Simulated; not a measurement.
# How BeS (F-43m) expands on warming, part 3 of 3

Aim: the lattice, expansion, heat capacity and bulk modulus of BeS as it warms.

What experiment has found for this phase:
- heat capacity C_P per formula unit 34.2 J/mol/K and bulk modulus 105 GPa near room temperature (given in “High-Throughput Prediction of Finite-Temperature Properties using the Quasi-Harmonic Approximation”, 2016, arXiv:1603.06924)

DFT LDA, scalar-relativistic, plane waves, PAW.

So far, isothermal bulk modulus at 298 K (GPa): step 5 (phonons on strained cells, cutoff 487.2 eV, k-mesh 8×8×8) 98.3. Also principal linear expansion coefficients at 298 K (× 1e-6/K): step 5 5.23. The relaxed cell has a = 4.796 Å (conventional setting).

The database entry behind the starting cell differs from later determinations by our own check (0.1 to 0.3 % short, probably kX units), so it need not match the best structure at ambient conditions.

## 7. Phonons on strained cells, k-mesh 4×4×4, q-mesh 4×4×4

The study relaxes the crystal at several strains, solves the phonons on some of them and minimises the free energy at each temperature (static energy, vibrations, the electrons in a metal, and PV under a set pressure); the q-mesh sets how far the force constants reach.

This step: DFT LDA, scalar-relativistic, plane waves, PAW.

input.yaml

```yaml
crystal:
  lattice:
    - [0.0, 2.3982014681, 2.3982014681]
    - [2.3982014681, 0.0, 2.3982014681]
    - [2.3982014681, 2.3982014681, 0.0]
  atoms:
    - { symbol: Be, position: [0.0, 0.0, 0.0] }
    - { symbol: S, position: [0.25, 0.25, 0.25] }
kpoints:
  mp_grid: { grid: [4, 4, 4] }
hamiltonian:
  xc: lda
scf:
  occupations: { method: fixed }
output:
  eigenvalues: true
phonons:
  method: dfpt
  qmesh: [4, 4, 4]
  temperatures: { t_max: 800.0, t_step: 50 }
  thermal_expansion: {}
```

Launch:

```
dft run input.yaml --threads 4 --pin off --max-ram 16384MiB --backend cpu --events-out ev --progress --plain --runs-dir out
```

Numbers of over 12 decimals in the logs are rounded to 6 here.

The log of the run:

```text
[...]
Crystal: 2 atoms, lattice volume = 27.586 Å³
Basis set: ecut = 487.2 eV, 645 PW (Γ), exchange–correlation on 50×50×50 points (8 copies of the dense FFT grid, shifted against one another)
Bands: 8, of which v1, the nominal top of the filled ones, is band 4 counted from 1 (3 counted from 0)
Symmetry: 24 space group operations
[...]
k-points: 8 of 64 (time reversal used)
[...]
SCF iter   1: F=—  HF=-959.963274 eV  |F-HF|=—  |Δ(HF+E_count)|=         —  Δρ=4.24e-3  dr2=2.36e-3  ethr=1.77e-3  ⟨swp⟩=4.6  Hψ=464  notcnv=0  defer=12
[...]
SCF iter   8: F=-959.962560 eV  HF=-959.962560 eV  |F-HF|=3.41e-12  |Δ(HF+E_count)|=  2.15e-10  Δρ=1.07e-7  dr2=4.33e-12  ethr=1.00e-12  ⟨swp⟩=5.0  Hψ=420  notcnv=0
SCF 1 converged in 8 iterations: F = -959.962560 eV  dr2 = 4.33e-12
[...]
relax step   1: F+E_penalty+E_count = -959.96255984 eV  Δ(F+E_penalty+E_count) = +0.000e0 eV  max|allowed force component| = 2.035e-16 eV/Å  Δτ_max = 0.0000 Å  (8 SCF iters, accepted)
SCF converged after 8 iterations
Free energy (F): -959.962560 eV
[...]
Internal energy: -959.962560 eV  (E = F + TS)
E sigma→0 (E₀):  -959.962560 eV
Fermi energy:    5.578390 eV
[...]
--- Stress (GPa, compression-positive) ---
        0.600831       0.000000       0.000000
       -0.000000       0.600831       0.000000
       -0.000000       0.000000       0.600831
  P = ⅓ Tr σ = 0.6008 GPa (6.008 kbar)
--- Band table (eV; the first three rows and the last of 8) ---
[...]
── thermal expansion: 3 new cells, 3 in all ──
thermal expansion: relaxation of cell 2
thermal expansion: relaxation of cell 3
── thermal expansion: 2 new cells, 5 in all ──
thermal expansion: relaxation of cell 4
thermal expansion: lower-state search of cell 4
thermal expansion: phonons of cell 4
thermal expansion: relaxation of cell 5
thermal expansion: phonons of cell 5
── thermal expansion: 5 new cells, 10 in all ──
thermal expansion: relaxation of cell 6
thermal expansion: relaxation of cell 7
thermal expansion: relaxation of cell 8
thermal expansion: relaxation of cell 9
thermal expansion: relaxation of cell 10
thermal expansion: phonons of cell 6
thermal expansion: phonons of cell 7
--- Relaxed structure (1 steps of the walk, 1 accepted, 0 SCFs on fresh bases) ---
  F+E_penalty+E_count = -959.96255984 eV   max|allowed force component| = 2.035e-16 eV/Å
  atoms:
    - { symbol: Be, position: [0.0, 0.0, 0.0] }
    - { symbol: S, position: [0.25, 0.25, 0.25] }
--- Thermal expansion: 10 cells in 3 rounds, 0 GPa ---
  no lower state was reached at cell 4
  without vibrations: a 3.39818, b 3.39818, c 3.39818 Å, V 27.7475 Å³, B 101.74 GPa
  at 0 K: a 3.40983, b 3.40983, c 3.40983 Å, V 28.0338 Å³, B 99.28 GPa
  zero-point expansion: a +0.343, b +0.343, c +0.343, V +1.032 %
[...]
0.00    3.40983    3.40983    3.40983    28.0338 |    0.00    0.00    0.00    0.00 |    7.18 |     0.000     0.000 |    99.28    99.28
   100.00    3.40989    3.40989    3.40989    28.0354 |    0.76    0.76    0.76    2.28 |   10.50 |    10.989    10.988 |    99.21    99.22
   200.00    3.41062    3.41062    3.41062    28.0534 |    3.64    3.64    3.64   10.92 |   14.67 |    26.509    26.469 |    98.67    98.82
   298.15    3.41226    3.41226    3.41226    28.0939 |    5.96    5.96    5.96   17.89 |       - |    36.004    35.846 |    97.76    98.19
   350.00    3.41339    3.41339    3.41339    28.1218 |    6.79    6.79    6.79   20.36 |   19.19 |    39.153    38.914 |    97.20    97.80
   450.00    3.41591    3.41591    3.41591    28.1841 |    7.87    7.87    7.87   23.61 |   21.15 |    43.105    42.697 |    96.08    97.00
   550.00    3.41872    3.41872    3.41872    28.2538 |    8.56    8.56    8.56   25.69 |   22.61 |    45.467    44.881 |    94.91    96.15
   650.00    3.42174    3.42174    3.42174    28.3287 |    9.05    9.05    9.05   27.16 |   23.75 |    46.996    46.229 |    93.71    95.26
   750.00    3.42491    3.42491    3.42491    28.4074 |    9.43    9.43    9.43   28.29 |   24.70 |    48.061    47.112 |    92.49    94.36
   800.00    3.42654    3.42654    3.42654    28.4479 |    9.59    9.59    9.59   28.77 |   25.11 |    48.484    47.441 |    91.88    93.90
[...]
vibrations' free energy: its fit passes through its cells
  the electrons' free energy at temperature is not in it: every band gap is over 0.83 eV
  free energies summed between the sampled wave vectors
[...]
band gaps on the cells' k-points are 2.749 to 2.928 eV
```

It took 28 s on 4 threads of Intel Xeon Platinum 8375C at 2.90GHz (Ice Lake), shared host; peak memory 0.52 GiB; 86 s of CPU time.

This step gave:

```
pressure                                         : 0.6008 GPa
gap on the k-mesh                                : 2.805 eV
volume expansion coefficient at 298 K            : 17.89 1e-6/K
C_P at 298 K                                     : 18.00 J/mol-atom/K
entropy at 298 K                                 : 15.08 J/mol-atom/K
isothermal bulk modulus at 298 K                 : 97.75 GPa
Grüneisen parameter at 298 K                     : 0.8255
volume at 298 K                                  : 14.05 Å³/atom
principal linear expansion coefficients at 298 K : 5.964, 5.964, 5.964 1e-6/K
```

Strained cells of the study; zero-point energy where phonons were solved; the pressures are stresses at a fixed cutoff and can carry an offset from the finite basis. Expansion cells, by row:

```csv
cell,|a| (Å),|b| (Å),|c| (Å),V (Å³/atom),E - E_lowest (meV/atom),"pressure, compression positive (GPa)",gap (eV),zero-point energy (meV/atom)
1,3.392,3.392,3.392,13.79,0.154,0.591,2.805,-
2,3.419,3.419,3.419,14.13,1.422,-1.786,2.859,-
3,3.365,3.365,3.365,13.47,3.971,3.191,2.749,-
4,3.398,3.398,3.398,13.88,0,-0.025,2.819,76.81
5,3.415,3.415,3.415,14.08,1,-1.504,2.852,75.47
6,3.424,3.424,3.424,14.19,2.26,-2.23,2.869,74.79
7,3.437,3.437,3.437,14.36,5.023,-3.263,2.893,73.78
8,3.365,3.365,3.365,13.47,3.981,3.194,2.749,-
9,3.381,3.381,3.381,13.67,0.981,1.54,2.784,-
10,3.457,3.457,3.457,14.6,11.15,-4.727,2.928,-
```

Quasi-harmonic; a, b, c are the run's own cell vectors. Expansion, by row:

```csv
T (K),a (Å),b (Å),c (Å),alpha (deg),beta (deg),gamma (deg),cell volume (Å³/cell),alpha_a (1e-6/K),alpha_b (1e-6/K),alpha_c (1e-6/K),alpha_V (1e-6/K),C_P (J/mol-atom/K),C_V (J/mol-atom/K),S (J/mol-atom/K),B_T (GPa),B_S (GPa),Grueneisen,extrapolation,fit error (1e-6/K)
0,3.41,3.41,3.41,60,60,60,28.03,0,0,0,0,0,0,0,99.28,99.28,-,0,0
50,3.41,3.41,3.41,60,60,60,28.03,0.1,0.1,0.1,0.3,1.205,1.205,0.371,99.28,99.28,0.21,0,0
100,3.41,3.41,3.41,60,60,60,28.04,0.76,0.76,0.76,2.28,5.495,5.494,2.478,99.21,99.22,0.348,0,0
150,3.41,3.41,3.41,60,60,60,28.04,2.11,2.11,2.11,6.33,9.69,9.685,5.515,99.01,99.06,0.546,0,0
200,3.411,3.411,3.411,60,60,60,28.05,3.64,3.64,3.64,10.92,13.26,13.23,8.809,98.67,98.82,0.688,0,0.01
250,3.411,3.411,3.411,60,60,60,28.07,4.96,4.96,4.96,14.89,16.02,15.97,12.08,98.23,98.52,0.774,0,0.01
298.1,3.412,3.412,3.412,60,60,60,28.09,5.96,5.96,5.96,17.89,18,17.92,15.08,97.76,98.19,0.825,0,0.01
300,3.412,3.412,3.412,60,60,60,28.09,6,6,6,17.99,18.07,17.99,15.19,97.74,98.17,0.827,0,0.01
350,3.413,3.413,3.413,60,60,60,28.12,6.79,6.79,6.79,20.36,19.58,19.46,18.09,97.2,97.8,0.861,0,0.01
400,3.415,3.415,3.415,60,60,60,28.15,7.39,7.39,7.39,22.18,20.7,20.54,20.79,96.65,97.41,0.885,0,0.01
450,3.416,3.416,3.416,60,60,60,28.18,7.87,7.87,7.87,23.61,21.55,21.35,23.27,96.08,97,0.902,0,0.01
500,3.417,3.417,3.417,60,60,60,28.22,8.25,8.25,8.25,24.75,22.21,21.96,25.58,95.5,96.58,0.914,0,0.01
550,3.419,3.419,3.419,60,60,60,28.25,8.56,8.56,8.56,25.69,22.73,22.44,27.72,94.91,96.15,0.924,0,0.01
600,3.42,3.42,3.42,60,60,60,28.29,8.83,8.83,8.83,26.48,23.15,22.82,29.72,94.31,95.71,0.932,0,0.01
650,3.422,3.422,3.422,60,60,60,28.33,9.05,9.05,9.05,27.16,23.5,23.11,31.59,93.71,95.26,0.939,0,0.01
700,3.423,3.423,3.423,60,60,60,28.37,9.25,9.25,9.25,27.75,23.79,23.36,33.34,93.1,94.81,0.945,0,0.02
750,3.425,3.425,3.425,60,60,60,28.41,9.43,9.43,9.43,28.29,24.03,23.56,34.99,92.49,94.36,0.95,0,0.02
800,3.427,3.427,3.427,60,60,60,28.45,9.59,9.59,9.59,28.77,24.24,23.72,36.55,91.88,93.9,0.955,0,0.03
```

Expansion coefficient against temperature; values in 1e-6/K:

```csv
temperature (K),volume,principal 1
0,0,0
50,0.3,0.1
100,2.28,0.76
150,6.33,2.11
200,10.9,3.64
250,14.9,4.96
298,17.9,5.96
300,18.0,6
350,20.4,6.79
400,22.2,7.39
450,23.6,7.87
500,24.8,8.25
550,25.7,8.56
600,26.5,8.83
650,27.2,9.05
700,27.8,9.25
750,28.3,9.43
800,28.8,9.59
```

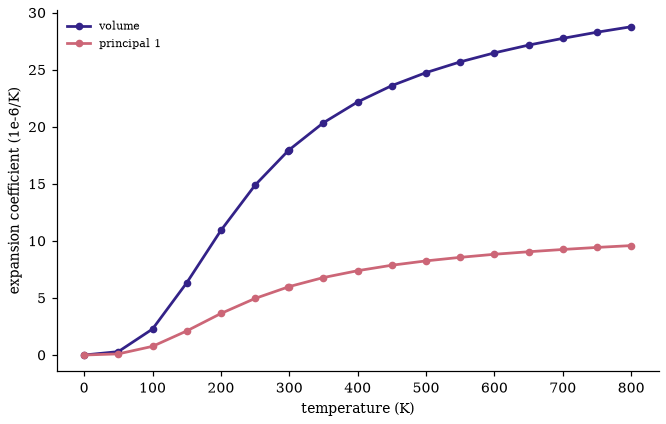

Expansion coefficient, plotted against temperature.

Changing the q-mesh (2×2×2 → 4×4×4) and the k-mesh (8×8×8 → 4×4×4) takes the volume expansion at 298 K from 15.7 to 17.9 × 10⁻⁶/K and B_T from 98.3 to 97.8 GPa.

## 8. Relaxing at another setting

The functional, the potentials or the cutoff change, so the crystal is relaxed again at the new setting.

input.yaml, the sections that differ from step 7:

```yaml
kpoints:
  mp_grid: { grid: [8, 8, 8] }
output:
  forces: true
  stress: true
  eigenvalues: true
basis:
  ecutwfc: 320.0
relax:
  adjacent_minimum: "off"
  f_tol: 0.001
  max_steps: 60
  cell: { stress_tol: 0.01 }
# crystal, hamiltonian, scf: as in step 7
# phonons: removed
```

A lower cutoff is cheaper; the question is how far the property drifts.

The log of the run:

```text
Warning: basis.ecutwfc = 320 eV is below the records' recommended 420 eV, and the density's cutoff is lower with it unless basis.ecutrho_ratio is high enough to keep the records' density cutoff: compare with a run at a higher cutoff
[...]
Crystal: 2 atoms, lattice volume = 27.586 Å³
Basis set: ecut = 320 eV, 339 PW (Γ)
[...]
-0.000000       0.000000       0.000932
  P = ⅓ Tr σ = 0.0009 GPa (0.009 kbar)
--- Band table (eV; the first three rows and the last of 29) ---
[...]
--- Relaxed structure (3 steps of the walk, 3 accepted, 1 SCFs on fresh bases) ---
[...]
cell:  # Å, volume = 27.5948 Å³
    - [0, 2.398460, 2.398460]
    - [2.398460, 0, 2.398460]
    - [2.398460, 2.398460, 0]
  atoms:
    - { symbol: Be, position: [0, 0, 0] }
    - { symbol: S, position: [0.25, 0.25, 0.25] }
[key lines of the parts left out:]
SCF converged after 4 iterations
Free energy (F): -960.007257 eV
Fermi energy:    5.551002 eV
```

The job ended after 0.73 s (4 threads; peak memory 0.34 GiB; 2.1 s of CPU time).

Little changed from the start: no atom moved by 0.005 Å and no cell edge by 0.1 %.

This step gave:

```
pressure          : 9.32e-4 GPa
gap on the k-mesh : 2.829 eV
volume per atom   : 13.80 Å³
```

The residual pressure is 9.3e-4 GPa, small enough for phonons.

## 9. Phonons on strained cells, cutoff 320 eV, q-mesh 4×4×4

Thermal expansion follows from how the free energy of the vibrations (and of the electrons in a metal) changes with strain, so the program makes strained cells, their phonons and a fit in one run.

input.yaml, the sections that differ from step 8:

```yaml
crystal:
  lattice:
    - [0.0, 2.3984598184, 2.3984598184]
    - [2.3984598184, 0.0, 2.3984598184]
    - [2.3984598184, 2.3984598184, 0.0]
  atoms:
    - { symbol: Be, position: [0.0, 0.0, 0.0] }
    - { symbol: S, position: [0.25, 0.25, 0.25] }
output:
  eigenvalues: true
phonons:
  method: dfpt
  qmesh: [4, 4, 4]
  temperatures: { t_max: 800.0, t_step: 50 }
  thermal_expansion: {}
# kpoints, hamiltonian, scf, basis: as in step 8
# relax: removed
```

The log of the run:

```text
[...]
Warning: basis.ecutrho_ratio = 4 (ecutrho = 1280 eV) is below the records' recommended 1680 eV
[...]
Crystal: 2 atoms, lattice volume = 27.595 Å³
Basis set: ecut = 320 eV, 339 PW (Γ), exchange–correlation on 40×40×40 points (8 copies of the dense FFT grid, shifted against one another)
[...]
vibrations' free energy: its fit passes through its cells
  the electrons' free energy at temperature is not in it: every band gap is over 0.83 eV
  free energies summed between the sampled wave vectors
[...]
the FFT grids of the static calculations differ: 20 × 20 × 20, 24 × 24 × 24
  band gaps on the cells' k-points are 2.759 to 2.939 eV
[key lines of the parts left out:]
SCF converged after 7 iterations
Free energy (F): -960.007263 eV
Fermi energy:    5.551005 eV
P = ⅓ Tr σ = 0.0009 GPa (0.009 kbar)
```

Elapsed: 56 s, on 4 threads; peak memory 0.56 GiB.

Changing the k-mesh (4×4×4 → 8×8×8) and the cutoff (487.2 → 320 eV) takes the volume expansion at 298 K from 17.9 to 17.9 × 10⁻⁶/K and B_T from 97.8 to 98.0 GPa.

## 10. The quasi-harmonic study, cutoff 487.2 eV, k-mesh 8×8×8

Thermal expansion follows from how the free energy of the vibrations (and of the electrons in a metal) changes with strain, so the program makes strained cells, their phonons and a fit in one run.

input.yaml, the sections that differ from step 9:

```yaml
crystal:
  lattice:
    - [0.0, 2.3982014681, 2.3982014681]
    - [2.3982014681, 0.0, 2.3982014681]
    - [2.3982014681, 2.3982014681, 0.0]
  atoms:
    - { symbol: Be, position: [0.0, 0.0, 0.0] }
    - { symbol: S, position: [0.25, 0.25, 0.25] }
phonons:
  method: fd
  qmesh: [4, 4, 4]
  temperatures: { t_max: 800.0, t_step: 50 }
  thermal_expansion: {}
# kpoints, hamiltonian, scf, output: as in step 9
# basis: removed
```

The log of the run:

```text
[...]
Crystal: 2 atoms, lattice volume = 27.586 Å³
Basis set: ecut = 487.2 eV, 645 PW (Γ)
Bands: 8, of which v1, the nominal top of the filled ones, is band 4 counted from 1 (3 counted from 0)
Symmetry: 24 space group operations
[...]
k-points: 29 of 512 (time reversal used)
[...]
800.00    3.41971    3.41971    3.41971    28.2783 |    9.52    9.52    9.52   28.56 |   24.91 |    48.435    47.408 |    92.42    94.42
[...]
vibrations' free energy: its fit passes through its cells
  the electrons' free energy at temperature is not in it: every band gap is over 0.83 eV
  free energies summed between the sampled wave vectors
[...]
band gaps on the cells' k-points are 2.754 to 2.934 eV
[key lines of the parts left out:]
SCF converged after 8 iterations
Free energy (F): -960.019250 eV
Fermi energy:    5.554363 eV
P = ⅓ Tr σ = -0.0049 GPa (-0.049 kbar)
```

Elapsed: 3.6 min, on 4 threads; peak memory 0.73 GiB.

Changing the cutoff (320 → 487.2 eV) and the phonon method (dfpt → fd) takes the volume expansion at 298 K from 17.9 to 17.7 × 10⁻⁶/K and B_T from 98.0 to 98.2 GPa.

## 11. Side by side

Times are for 4 threads of Intel Xeon Platinum 8375C at 2.90GHz (Ice Lake), shared host. The series side by side:

```csv
no.,functional,cutoff (eV),k-mesh,q-mesh,method,pressure (GPa),volume expansion coefficient at 298 K (1e-6/K),C_P at 298 K (J/mol-atom/K),isothermal bulk modulus at 298 K (GPa),time,memory (GiB)
1,lda,487.2,8×8×8,2×2×2,dfpt,0,15.70,17.84,98.25,29 s,0.57
2,lda,487.2,4×4×4,4×4×4,dfpt,0,17.89,18.00,97.75,28 s,0.52
3,lda,320,8×8×8,4×4×4,dfpt,0,17.88,17.94,97.95,56 s,0.56
4,lda,487.2,8×8×8,4×4×4,fd,0,17.69,17.92,98.21,3.6 min,0.73
```

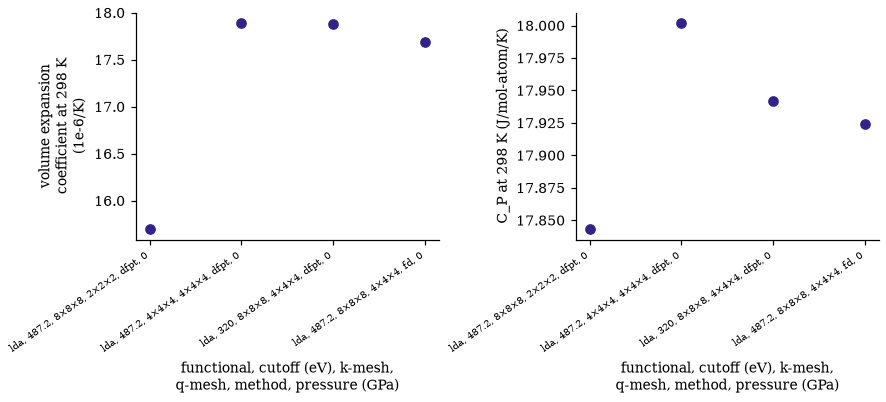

The series as plots.

The runs together, line volume. The expansion coefficient, volume by temperature; values in 1e-6/K:

```csv
temperature (K),"lda, 487.2, 8×8×8, 2×2×2, dfpt, 0","lda, 487.2, 4×4×4, 4×4×4, dfpt, 0","lda, 320, 8×8×8, 4×4×4, dfpt, 0","lda, 487.2, 8×8×8, 4×4×4, fd, 0"
0,0,0,0,0
50,-0.04,0.3,0.33,0.31
100,1.17,2.28,2.31,2.25
150,4.66,6.33,6.31,6.21
200,8.94,10.9,10.9,10.8
250,12.8,14.9,14.9,14.7
298,15.7,17.9,17.9,17.7
300,15.8,18.0,18.0,17.8
350,18.1,20.4,20.4,20.2
400,19.9,22.2,22.2,22.0
450,21.4,23.6,23.6,23.4
500,22.5,24.8,24.8,24.6
550,23.4,25.7,25.7,25.5
600,24.2,26.5,26.5,26.3
650,24.9,27.2,27.2,27.0
700,25.4,27.8,27.8,27.6
750,26.0,28.3,28.3,28.1
800,26.4,28.8,28.8,28.6
```

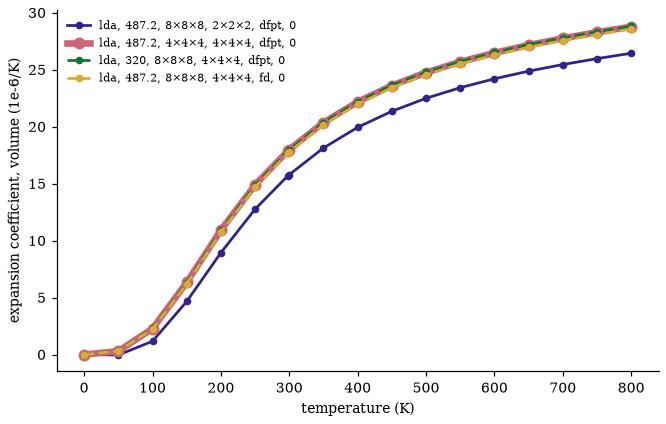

Expansion coefficient, volume against temperature.

The runs together, line C_P. Heat capacity, C_P against temperature; values in J/mol-atom/K:

```csv
temperature (K),"lda, 487.2, 8×8×8, 2×2×2, dfpt, 0","lda, 487.2, 4×4×4, 4×4×4, dfpt, 0","lda, 320, 8×8×8, 4×4×4, dfpt, 0","lda, 487.2, 8×8×8, 4×4×4, fd, 0"
0,0,0,0,0
50,1.37,1.21,1.17,1.17
100,5.62,5.50,5.43,5.42
150,9.66,9.69,9.61,9.60
200,13.1,13.3,13.2,13.2
250,15.9,16.0,15.9,15.9
298,17.8,18.0,17.9,17.9
300,17.9,18.1,18.0,18.0
350,19.4,19.6,19.5,19.5
400,20.6,20.7,20.7,20.6
450,21.4,21.6,21.5,21.5
500,22.1,22.2,22.2,22.2
550,22.6,22.7,22.7,22.7
600,23.0,23.2,23.1,23.1
650,23.4,23.5,23.5,23.5
700,23.7,23.8,23.8,23.8
750,23.9,24.0,24.0,24.0
800,24.1,24.2,24.2,24.2
```

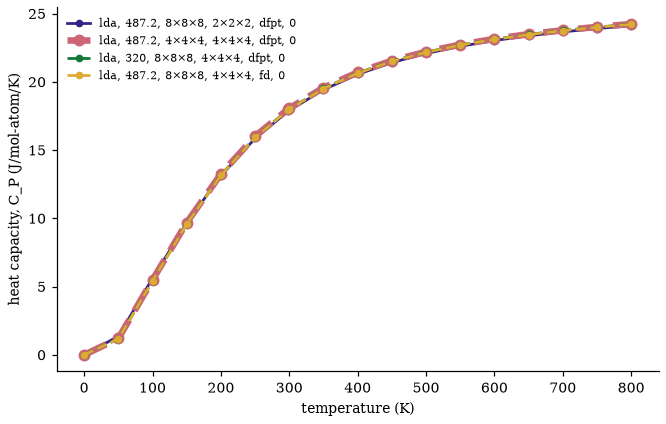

Heat capacity, C_P against temperature.

## 12. What came out

* settings of these figures: LDA, 487.2 eV, k 8×8×8, q 4×4×4
* volume expansion coefficient at 298 K: 17.69 1e-6/K
* C_P at 298 K: 17.92 J/mol-atom/K
* entropy at 298 K: 14.93 J/mol-atom/K
* isothermal bulk modulus at 298 K: 98.21 GPa
* Grüneisen parameter at 298 K: 0.8188
* volume at 298 K: 13.96 Å³/atom
* principal linear expansion coefficients at 298 K: 5.897, 5.897, 5.897 1e-6/K

**Reading.** Near room temperature BeS expands by 17.7 × 10⁻⁶/K in volume by LDA, with C_P = 17.9 J/(mol K) per mole of atoms and B_T = 98.2 GPa. C_P at room temperature is 72 % of the classical 3R an atom, so the stiffest modes are still partly frozen out. A measured bulk modulus near room temperature is 105 GPa (arXiv:1603.06924); the calculated 98.2 GPa differs by -6 %. The table does not say whether its value is isothermal or adiabatic. A measured heat capacity per formula unit near room temperature is 34.2 J/mol/K (arXiv:1603.06924); the calculated 35.8 J/mol/K differs by +5 %. Changing the q-mesh, k-mesh, cutoff and phonon method moves the volume expansion at 298 K between 15.7 and 17.9 × 10⁻⁶/K, while the CPU time spans a factor of 9.5. The interpolation has no quadrupole term, so branches near the zone centre are less sure, since this crystal has sites that are not centres of inversion. The PAW files were made for PBE and are used here under another functional, for which the program regenerates the frozen cores.

[Logs are printed without paths, hosts, clocks, repeated set-up lines and the standing remarks that a program may print on its own settings, such as how far it seeks lower states.]

[Hosts, paths, dates, database ids (printed as entryN), source tags and the programs' standing remarks are cut or masked in the printed files.]

[A step with changed settings may run another functional than the one named; its input shows which.]
